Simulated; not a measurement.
# AlFe₃C: which moments are parallel?

AlFe₃C in the cubic space group Pm3̄m. Collinear spins, PBEsol. Red arrows stand for moments up, blue ones for moments down; the arrows' direction in space is only a way to draw them. Other atoms are drawn small. Thin lines mark a cell that repeats in the calculation.

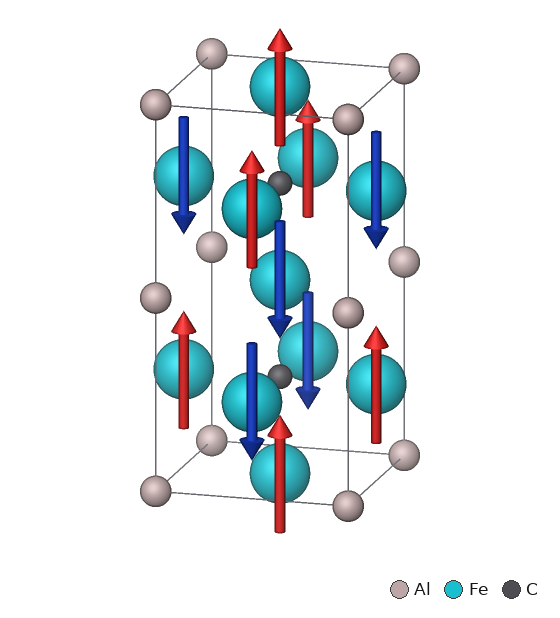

The Fe atoms carry 0.86 μB each, as the program attributes them to the atoms. Counted once each, as many moments point up as down, so the order is antiferromagnetic; the picture shows some atoms more than once. One run doesn't tell whether another order has a lower energy.

Run time: 39 s on 4 threads of Arm Neoverse V1, shared host (SCF, PBEsol, spin-polarised, AlFe3C, 10 atoms, k-mesh 10×10×5, cutoff 420 eV).
